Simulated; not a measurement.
## Cost against accuracy in the optics of SiC (Moissanite 3C)

How far do the settings move the optical read-outs of SiC (Moissanite 3C)?

Program: an electronic-structure code. Level of theory: DFT, PBE, plane-wave PAW, default files, scalar-relativistic, independent-particle optical response without local fields. Results are calculated unless marked as measured.

The experiments to compare with:

For SiC, 3C (beta, cubic zinc blende) (literature average; scatter up to 0.2), “Infrared properties of SiC particles” (1999, arxiv:astro-ph/9903031) quotes earlier work: ε∞ (high-frequency dielectric constant) 6.49 [average of published experimental values; polytype label garbled in the row, 3C inferred …].

This is a report of a sequence of runs, with most program output left out.

## 1. Set-up

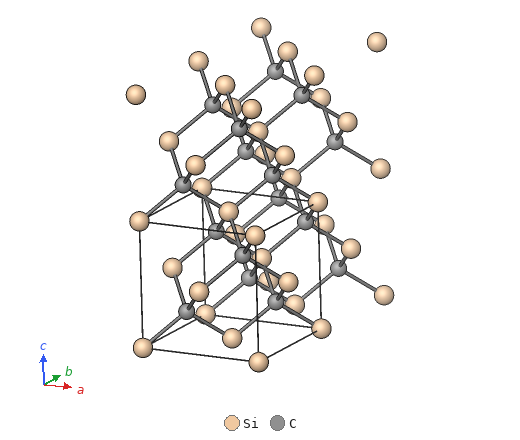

The starting structure, seen slightly off an axis (silicon light orange, carbon grey). 1×2×2 cells are drawn. This picture shows the conventional cell, with its axes. Bonds to atoms that aren't drawn are left out. Some periodic images of atoms are drawn too.

Coordinates:

```cif
data_structure
_symmetry_space_group_name_H-M 'F-43m'
_symmetry_Int_Tables_number 216
_cell_length_a 4.3580
_cell_length_b 4.3580
_cell_length_c 4.3580
_cell_angle_alpha 90.000
_cell_angle_beta 90.000
_cell_angle_gamma 90.000
_cell_volume 82.77
loop_
_atom_site_label
_atom_site_type_symbol
_atom_site_symmetry_multiplicity
_atom_site_Wyckoff_symbol
_atom_site_fract_x
_atom_site_fract_y
_atom_site_fract_z
_atom_site_occupancy
Si1 Si 4 a 0.00000 0.00000 0.00000 1
C1 C 4 c 0.25000 0.25000 0.25000 1
```

## 2. Spectrum

With the density converged, the vertical transitions are summed over the zone.

Contents of input.yaml:

```yaml
crystal:
  lattice:
    - [0.0, 2.179, 2.179]
    - [2.179, 0.0, 2.179]
    - [2.179, 2.179, 0.0]
  atoms:
    - { symbol: Si, position: [0.0, 0.0, 0.0] }
    - { symbol: C, position: [0.75, 0.75, 0.75] }
kpoints:
  mp_grid: { grid: [9, 9, 9] }
scf:
  occupations: { method: fixed }
hamiltonian:
  xc: pbe
  pseudopotentials: { kind: paw }
output:
  optics:
    e_range: [0, 20]
    de: 0.05
    sigma: 0.1
    nscf_kmesh: { grid: [12, 12, 12] }
    bands: { spectra_wanted_up_to: 20 }
```

Launch:

```
$ dft run input.yaml --threads 4 --pin off --max-ram 8192MiB --backend cpu --events-out ev --progress --plain --runs-dir out
```

Run time: 2.9 s. Hardware: 4 threads of Arm Neoverse V2, shared host; peak memory 0.46 GiB; 10 s of CPU time.

This step gave:

| Property | Result |
| --- | --- |
| electronic dielectric constant ε∞, mean over x, y and z (by symmetry where fewer were run) | 7.195 |
| absorption onset, first axis (α over 10⁴ cm⁻¹, or the direct gap if that lies higher) | 4.545 eV |
| main peak of Im epsilon, first axis | 6.871 eV |
| least direct gap on the mesh | 4.545 eV |
| bands summed | 16 |
| spectra valid up to | 28.59 eV |
| program's estimate of the k-sum error in Im epsilon | 0.09 % |
| electrons in the f-sum | 6.794 |

The Im ε, any direction has structure finer than the step of the table below, so its rows give means over 2 eV, whole bins alone (the curve runs from 0 to 20 eV). Peaks (eV: height): 6.8: 27.4, 8.2: 16.9.

Im ε, any direction against photon energy; means over each step:

| photon energy (eV) | Im ε, any direction |
| --- | --- |
| 2 | 0 |
| 4 | 0.462 |
| 6 | 12.8 |
| 8 | 12.9 |
| 10 | 6.13 |
| 12 | 2.65 |
| 14 | 1.46 |
| 16 | 0.811 |
| 18 | 0.440 |

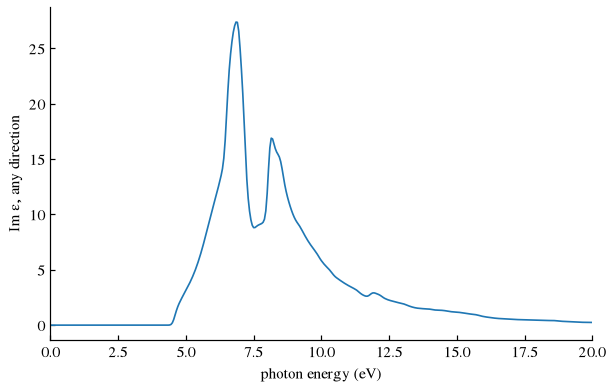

Im ε, any direction against photon energy.

## 3. Static response with local fields, r2SCAN

Perturbation theory gives the static response with local fields and the functional's kernel, and it needs no empty bands.

This step: DFT, r2SCAN, plane-wave PAW, default files, scalar-relativistic, static field response by perturbation theory with local fields.

input.yaml, the sections that differ from step 2:

```yaml
hamiltonian:
  xc: r2scan
  pseudopotentials: { kind: paw }
dielectric: {}
# crystal, kpoints, scf: as in step 2
# output: removed
```

Elapsed: 10 s, on 4 threads; peak memory 0.54 GiB; 37 s of CPU time.

Read-outs, printed or worked out from the files:

* electronic dielectric constant ε∞, mean over x, y and z (by symmetry where fewer were run): 6.524

ε∞ with local fields:

```
6.52 0.00 0.00
0.00 6.52 0.00
0.00 0.00 6.52
```

Diagonal elements. Born, by row:

| atom | Z*xx (e) | Z*yy (e) | Z*zz (e) |
| --- | --- | --- | --- |
| Si1 | 2.719 | 2.719 | 2.719 |
| C2 | -2.719 | -2.719 | -2.719 |

The ε∞ with local fields is isotropic, 6.52.

## 4. Norm-conserving files

Norm-conserving potentials need a higher cutoff and treat the core region otherwise than PAW, so they check the potentials.

This step: DFT, PBE, plane waves, norm-conserving files, scalar-relativistic, independent-particle optical response without local fields.

input.yaml, the sections that differ from step 3:

```yaml
hamiltonian:
  xc: pbe
  pseudopotentials: { kind: nc }
output:
  optics:
    e_range: [0, 20]
    de: 0.05
    sigma: 0.1
    nscf_kmesh: { grid: [12, 12, 12] }
    bands: { spectra_wanted_up_to: 20 }
# crystal, kpoints, scf: as in step 3
# dielectric: removed
```

Elapsed: 4.5 s, on 4 threads; peak memory 0.48 GiB.

This step gave:

* electronic dielectric constant ε∞, mean over x, y and z (by symmetry where fewer were run): 7.190
* absorption onset, first axis (α over 10⁴ cm⁻¹, or the direct gap if that lies higher): 4.542 eV
* main peak of Im epsilon, first axis: 6.862 eV
* least direct gap on the mesh: 4.542 eV
* program's estimate of the k-sum error in Im epsilon: 0.1 %
* electrons in the f-sum: 6.746

The Im ε has structure finer than the step of the table below, so its rows give means over 1 eV, whole bins alone (the curve runs from 0 to 20 eV). Peaks (eV: height): base run 6.8: 27.4, 8.2: 16.9; norm-conserving files 6.8: 27.4, 8.2: 16.9.

The runs together. Im ε against photon energy; means over each step:

| photon energy (eV) | base run | norm-conserving files |
| --- | --- | --- |
| 3 | 0 | 0 |
| 4 | 0.00902 | 0.0100 |
| 5 | 3.15 | 3.18 |
| 6 | 10.9 | 11.0 |
| 7 | 20.0 | 19.9 |
| 8 | 12.5 | 12.5 |
| 9 | 10.3 | 10.2 |
| 10 | 5.93 | 5.89 |
| 11 | 3.59 | 3.55 |
| 12 | 2.66 | 2.64 |
| 13 | 1.91 | 1.90 |
| 14 | 1.43 | 1.42 |
| 15 | 1.17 | 1.16 |
| 16 | 0.793 | 0.789 |
| 17 | 0.532 | 0.530 |
| 18 | 0.441 | 0.441 |
| 19 | 0.335 | 0.335 |

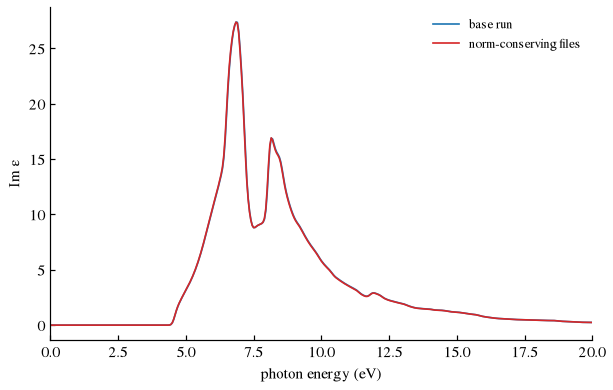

Im ε, plotted against photon energy.

ε∞ stays at 7.19, the least direct gap hardly moves (4.545 to 4.542 eV), the onset hardly moves (4.545 to 4.542 eV) and the main peak hardly moves (6.871 to 6.862 eV), at 1.6 times the base run's time.

## 5. Summary of results

```yaml
electronic_dielectric_constant_eps_infinity_mean_over_x_y_and_z_by_symmetry_where_fewer_were_run_independent_particles: 7.19
absorption_onset_first_axis_alpha_over_1e4_cm_minus1_or_the_direct_gap_if_that_lies_higher: 4.55 eV
main_peak_of_im_epsilon_first_axis: 6.87 eV
electronic_dielectric_constant_eps_infinity_mean_over_x_y_and_z_by_symmetry_where_fewer_were_run_static_response_with_local_fields_r2scan: 6.52
```

ε∞ changes by under 1 % in “norm-conserving files”. Lines 0.1 eV wide carry a tail of absorption under the direct gap, past the threshold already at 4.48 eV. In the base spectrum excitons and phonon-assisted transitions are missing, and so are local fields; PBE gaps are as a rule too small, which pulls the onset down and ε∞ up. In the base run ε includes the program's bounded estimate of what the bands above those summed add.

Computed beside measured:

| quantity | measured | PBE, no local fields | r2SCAN, local fields |
| --- | --- | --- | --- |
| ε∞ (mean of the tensor) | 6.49 | 7.19 (+10.9 %) | 6.52 (+0.5 %) |

Measured values from arxiv:astro-ph/9903031 (1999).

How well it matches: The ε∞ is off by +10.9 % at PBE, no local fields: fair agreement. Of the levels listed, nearest comes r2SCAN, local fields (+0.5 %). The grades are ours: good and fair within 7 and 18 % for the ε∞. No cell relaxation is part of this session.

[Logs are printed without paths, hosts, clocks, repeated set-up lines and the standing remarks that a program may print on its own settings, such as how far it seeks lower states.]

[Hosts, paths, dates, database ids (printed as entryN), source tags and the programs' standing remarks are cut or masked in the printed files.]
